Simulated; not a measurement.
# NaGeH (singlet): correlated methods under varied settings at distance Ge1–Na2 = 5.264 Å

Aim: run NaGeH (singlet) at one geometry under a spread of methods and options, and see what each costs and gives.

Computed with an electronic-structure code, Gaussian basis. Level: the settings change from run to run.

38 further runs of the same task are left out: 23 for a known fault of the program, 14 that didn't finish, 1 set aside as unsound or not needed. Runs told in other sessions of the task aren't counted.

**1. What is computed**

The geometry derives from a PBE0/def2-TZVP stationary point (not a proven minimum). One bond is set to the value named and the two fragments are kept rigid. No spin-orbit coupling is included. The filled d shell of Ge may be among the frozen orbitals whatever the setting's name suggests.

3 atoms, charge 0, spin multiplicity 1.

Atoms are counted from 1 here; the program's logs count them from 0.

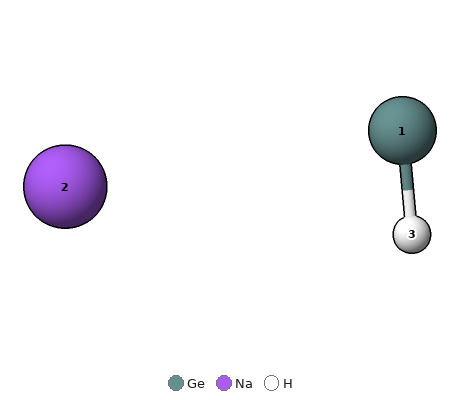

The geometry (germanium teal, sodium purple, hydrogen white); atoms are numbered from 1 in the order of the file.

Geometry (Å):

```
atom   x (Å)    y (Å)    z (Å)
 Ge1  0.0000  -0.5612   1.7859
 Na2  0.0000  -0.4838  -3.4776
  H3  0.0000   1.0450   1.6917
```

**2. MRCISD+Q(6,4)/6-31G**

File in.yaml:

```yaml
crystal:
  periodic: [false, false, false]
  atoms:
    - {symbol: Ge, position_ang: [0.000000, -0.561222, 1.785854]}
    - {symbol: Na, position_ang: [0.000000, -0.483823, -3.477577]}
    - {symbol: H, position_ang: [0.000000, 1.045045, 1.691724]}
basis:
  gaussian: {orbitals: 6-31G, fitting: {mean_field: def2-universal-jkfit}}
correlation: {method: fic_mrcisd_q, electrons: outside_noble_gas, active_space: {window: {electrons: 6, orbitals: 4}}}
```

On the command line:

```
dft run in.yaml --threads 1 --pin off --events-out ev --progress --plain --max-ram 2393MiB
```

Output, cut to the lines that bear on the results:

```text
Functional definition: HF
  name "HF"
  cite "Fock, Z. Phys. 61, 126 (1930) doi:10.1007/BF01340294"
  parent pbe
[...]
396 factors; integrals over basis functions are off by at most 1.0e-1 eV
[...]
mean field -60881.12246923 eV, -2237.3399840373 hartree, gradient 9.3e-7 eV, S^2 0.000000; 9 other end points of the search recorded, 0 dependent functions left out; unrestricted orbitals would lower it
reference -60881.12246923 eV, -2237.3399840373 hartree; 22, 22 occupied and 22, 22 virtual orbitals, 396 factors
state -60882.58057055 eV, -2237.3935682723 hartree
contracted CI cycle   1: correlation 0.00000000 eV, 0.0000000000 hartree, residual 7.10e0 eV
contracted CI cycle   2: correlation -1.17467130 eV, -0.0431683742 hartree, residual 2.03e0 eV
contracted CI cycle   3: correlation -1.25975767 eV, -0.0462952404 hartree, residual 5.98e-1 eV
contracted CI cycle   4: correlation -1.26794301 eV, -0.0465960464 hartree, residual 1.76e-1 eV
contracted CI cycle   5: correlation -1.26875650 eV, -0.0466259412 hartree, residual 6.57e-2 eV
contracted CI cycle   6: correlation -1.26891835 eV, -0.0466318891 hartree, residual 3.26e-2 eV
contracted CI cycle   7: correlation -1.26894914 eV, -0.0466330207 hartree, residual 1.24e-2 eV
contracted CI cycle   8: correlation -1.26895388 eV, -0.0466331949 hartree, residual 5.80e-3 eV
contracted CI cycle   9: correlation -1.26895537 eV, -0.0466332498 hartree, residual 3.77e-3 eV
contracted CI cycle  10: correlation -1.26895588 eV, -0.0466332684 hartree, residual 1.66e-3 eV
contracted CI cycle  11: correlation -1.26895594 eV, -0.0466332705 hartree, residual 5.05e-4 eV
state -60882.58057055 eV, -2237.3935682723 hartree; corrected -60883.91093582 eV, -2237.4424582943 hartree
Total energy: -60883.91093582 eV, -2237.4424582943 hartree
```

Run time: 2.1 s. Hardware: 1 thread of INTEL XEON PLATINUM 8581C at 2.10GHz, shared host.

From the report: 16 determinants; active occupations 2.00, 2.00, 1.30, 0.70.

**3. CCSD on RHF/pcseg-2**

File in.yaml:

```yaml
crystal:
  periodic: [false, false, false]
  atoms:
    - {symbol: Ge, position_ang: [0.000000, -0.561222, 1.785854]}
    - {symbol: Na, position_ang: [0.000000, -0.483823, -3.477577]}
    - {symbol: H, position_ang: [0.000000, 1.045045, 1.691724]}
basis:
  gaussian: {orbitals: pcseg-2}
magnetization: {spin_polarized: false}
correlation: {method: ccsd, electrons: outside_noble_gas}
scf: {lower_state_search: full}
output: {forces: true}
```

Launched as before.

Output, cut to the lines that bear on the results:

```text
Functional definition: HF
  name "HF"
  cite "Fock, Z. Phys. 61, 126 (1930) doi:10.1007/BF01340294"
  parent pbe
[...]
537 factors; integrals over basis functions are off by at most 1.1e-3 eV
[...]
mean field -60890.87026535 eV, -2237.6982089374 hartree, gradient 3.7e-6 eV, S^2 0.000000; 6 other end points of the search recorded, 0 dependent functions left out; unrestricted orbitals would lower it
[...]
determinant -60890.87026535 eV, -2237.6982089374 hartree, with singles and doubles -60894.80939992 eV, -2237.8429694626 hartree
determinant -60889.42333649 eV, -2237.6450352827 hartree, with singles and doubles -60892.89775213 eV, -2237.7727177023 hartree
determinant -60887.63404408 eV, -2237.5792799994 hartree, with no singles and doubles
[...]
unrestricted determinant -60892.36812563 eV, -2237.7532542874 hartree, S^2 0.9951
19 core orbitals not correlated: weight in the atoms' cores, before any rotation towards them, 1.000 or more for the frozen orbitals, at most 0.000 for the correlated occupied ones
reference -60890.87026535 eV, -2237.6982089374 hartree; 3, 3 occupied and 54, 54 virtual orbitals, 537 factors
second order -3.01996303 eV of doubles, -0.00000000 eV of singles
cycle   1  -3.37023933 eV  change   -5.7e-1 eV  update   1.3e-1
[...]
cycle  22  -3.94451122 eV  change    3.9e-7 eV  update   1.5e-7
WARN: these amplitudes may be one of several solutions (largest doubles amplitude 0.48, level shift 1.06 eV)
[...]
Total energy: -60894.81477658 eV, -2237.8431670512 hartree
Atom 0 at     0.000000    -0.561222     1.785854 Å, force    -0.000000     0.093320    -0.225288 eV/Å
Atom 1 at     0.000000    -0.483823    -3.477577 Å, force    -0.000000    -0.004432     0.215962 eV/Å
Atom 2 at     0.000000     1.045045     1.691724 Å, force     0.000000    -0.088888     0.009326 eV/Å
Dipole moment:     0.000000    -0.009976    -0.449909 e Å
```

Wall time 14 s (1 thread of INTEL XEON PLATINUM 8581C at 2.10GHz, shared host).

From the report: correlation -3.9445 eV; T1 0.064; largest double amplitude 0.48. The report flags that the cluster equations may have other roots.

**4. NEVPT2(6,4)/6-31G**

File in.yaml:

```yaml
crystal:
  periodic: [false, false, false]
  atoms:
    - {symbol: Ge, position_ang: [0.000000, -0.561222, 1.785854]}
    - {symbol: Na, position_ang: [0.000000, -0.483823, -3.477577]}
    - {symbol: H, position_ang: [0.000000, 1.045045, 1.691724]}
basis:
  gaussian: {orbitals: 6-31G}
correlation: {method: sc_nevpt2, electrons: outside_noble_gas, active_space: {window: {electrons: 6, orbitals: 4}, states: [{multiplicity: 1, weights: [0.5, 1]}]}}
```

Launched as before.

Output, cut to the lines that bear on the results:

```text
Functional definition: HF
  name "HF"
  cite "Fock, Z. Phys. 61, 126 (1930) doi:10.1007/BF01340294"
  parent pbe
[...]
710 factors; integrals over basis functions are off by at most 2.5e-7 eV
[...]
mean field -60881.12398724 eV, -2237.3400398230 hartree, gradient 4.4e-6 eV, S^2 0.000000; 9 other end points of the search recorded, 0 dependent functions left out; unrestricted orbitals would lower it
reference -60881.12398724 eV, -2237.3400398230 hartree; 22, 22 occupied and 22, 22 virtual orbitals, 710 factors
state -60881.84671703 eV, -2237.3665996531 hartree
state -60880.16485948 eV, -2237.3047925281 hartree
state -60881.84671703 eV, -2237.3665996531 hartree; corrected -60882.95801260 eV, -2237.4074390120 hartree
state -60880.16485948 eV, -2237.3047925281 hartree; corrected -60881.14253550 eV, -2237.3407214591 hartree
Total energy: -60881.74769453 eV, -2237.3629606434 hartree
```

Run time: 3.5 s. Hardware: 1 thread of INTEL XEON PLATINUM 8581C at 2.10GHz, shared host.

From the report: 16 determinants; active occupations (of the averaged states) 2.00, 2.00, 1.64, 0.36.

**5. MRCISD+Q(relaxed)(4,8)/STO-3G**

File in.yaml:

```yaml
crystal:
  periodic: [false, false, false]
  atoms:
    - {symbol: Ge, position_ang: [0.000000, -0.561222, 1.785854]}
    - {symbol: Na, position_ang: [0.000000, -0.483823, -3.477577]}
    - {symbol: H, position_ang: [0.000000, 1.045045, 1.691724]}
basis:
  gaussian: {orbitals: STO-3G}
correlation: {method: fic_mrcisd_q_relaxed, electrons: all, active_space: {window: {electrons: 4, orbitals: 8}}}
scf: {lower_state_search: full}
```

Launched as before.

Output, cut to the lines that bear on the results:

```text
Functional definition: HF
  name "HF"
  cite "Fock, Z. Phys. 61, 126 (1930) doi:10.1007/BF01340294"
  parent pbe
[...]
265 factors; integrals over basis functions are off by at most 4.7e-5 eV
[...]
mean field -60187.61152616 eV, -2211.8539269579 hartree, gradient 2.3e-6 eV, S^2 0.000000; 7 other end points of the search recorded, 0 dependent functions left out; unrestricted orbitals would lower it
reference -60187.61152616 eV, -2211.8539269579 hartree; 22, 22 occupied and 6, 6 virtual orbitals, 265 factors
state -60189.05066234 eV, -2211.9068142370 hartree
contracted CI cycle   1: correlation -0.00000000 eV, -0.0000000000 hartree, residual 1.19e1 eV
contracted CI cycle   2: correlation -1.39830533 eV, -0.0513867730 hartree, residual 2.36e0 eV
contracted CI cycle   3: correlation -1.51528709 eV, -0.0556857735 hartree, residual 8.14e-1 eV
contracted CI cycle   4: correlation -1.53469195 eV, -0.0563988889 hartree, residual 2.61e-1 eV
contracted CI cycle   5: correlation -1.53560076 eV, -0.0564322871 hartree, residual 1.20e-1 eV
contracted CI cycle   6: correlation -1.53585664 eV, -0.0564416905 hartree, residual 5.25e-2 eV
contracted CI cycle   7: correlation -1.53592001 eV, -0.0564440194 hartree, residual 2.04e-2 eV
contracted CI cycle   8: correlation -1.53592643 eV, -0.0564442554 hartree, residual 9.73e-3 eV
contracted CI cycle   9: correlation -1.53592884 eV, -0.0564443438 hartree, residual 5.66e-3 eV
contracted CI cycle  10: correlation -1.53592929 eV, -0.0564443604 hartree, residual 2.71e-3 eV
state -60189.05066234 eV, -2211.9068142370 hartree; corrected -60190.63537360 eV, -2211.9650513018 hartree
Total energy: -60190.63537360 eV, -2211.9650513018 hartree
```

Run time: 2.3 s. Hardware: 1 thread of INTEL XEON PLATINUM 8581C at 2.10GHz, shared host.

From the report: 400 determinants; active occupations 1.96, 1.07, 0.93, 0.04, 0.00, 0.00, 0.00, 0.00.

**6. CCSDT/cc-pVDZ**

File in.yaml:

```yaml
crystal:
  periodic: [false, false, false]
  atoms:
    - {symbol: Ge, position_ang: [0.000000, -0.561222, 1.785854]}
    - {symbol: Na, position_ang: [0.000000, -0.483823, -3.477577]}
    - {symbol: H, position_ang: [0.000000, 1.045045, 1.691724]}
basis:
  gaussian: {orbitals: cc-pVDZ}
magnetization: {spin_polarized: false}
hamiltonian: {xc: {name: r2SCAN}}
correlation: {method: ccsdt, electrons: outside_noble_gas}
output: {forces: true}
```

Launched as before.

Output, cut to the lines that bear on the results:

```text
Functional definition: r2SCAN
  name "r2SCAN"
  cite "Furness, Kaplan, Ning, Perdew & Sun, J. Phys. Chem. Lett. 11, 8208 (2020) doi:10.1021/acs.jpclett.0c02405"
  cite "Furness, Kaplan, Ning, Perdew & Sun, J. Phys. Chem. Lett. 11, 9248 (2020) doi:10.1021/acs.jpclett.0c03077"
  parent r2scan
[...]
938 factors; integrals over basis functions are off by at most 1.7e-7 eV
[...]
mean field -60945.69734473 eV, -2239.7130669413 hartree, gradient 2.7e-6 eV, S^2 0.000000; 6 other end points of the search recorded, 0 dependent functions left out; unrestricted orbitals would lower it
unrestricted determinant -60891.35929941 eV, -2237.7161806078 hartree, S^2 0.9924
19 core orbitals not correlated: weight in the atoms' cores, before any rotation towards them, 0.999 or more for the frozen orbitals, at most 0.000 for the correlated occupied ones
reference -60889.33145700 eV, -2237.6416587734 hartree; 3, 3 occupied and 28, 28 virtual orbitals, 938 factors
second order -2.91626945 eV of doubles, -0.18732163 eV of singles
cycle   1  -3.20419037 eV  change   -6.7e-1 eV  update   1.3e-1
[...]
cycle  27  -4.14898104 eV  change   -7.0e-8 eV  update   9.7e-8
WARN: these amplitudes may be one of several solutions (largest doubles amplitude 0.64, level shift 2.46 eV)
[...]
Total energy: -60893.48043803 eV, -2237.7941310142 hartree
Atom 0 at     0.000000    -0.561222     1.785854 Å, force     0.000000    -0.004101    -0.116797 eV/Å
Atom 1 at     0.000000    -0.483823    -3.477577 Å, force    -0.000000    -0.002923     0.113079 eV/Å
Atom 2 at     0.000000     1.045045     1.691724 Å, force     0.000000     0.007024     0.003718 eV/Å
Dipole moment:    -0.000000    -0.012985    -0.097668 e Å
```

Run time: 16 s. Hardware: 1 thread of INTEL XEON PLATINUM 8581C at 2.10GHz, shared host.

From the report: correlation -4.1490 eV; T1 0.050; largest double amplitude 0.64. The orbitals are Kohn-Sham ones, so correlation energy and T1 don't compare with those on Hartree-Fock orbitals. The report flags that the cluster equations may have other roots.

(Part 1 of 2 ends here.)

Hardware used for the timed runs behind this: one thread of Intel Xeon Platinum 8581C. The machines were shared, and the program was a development build.
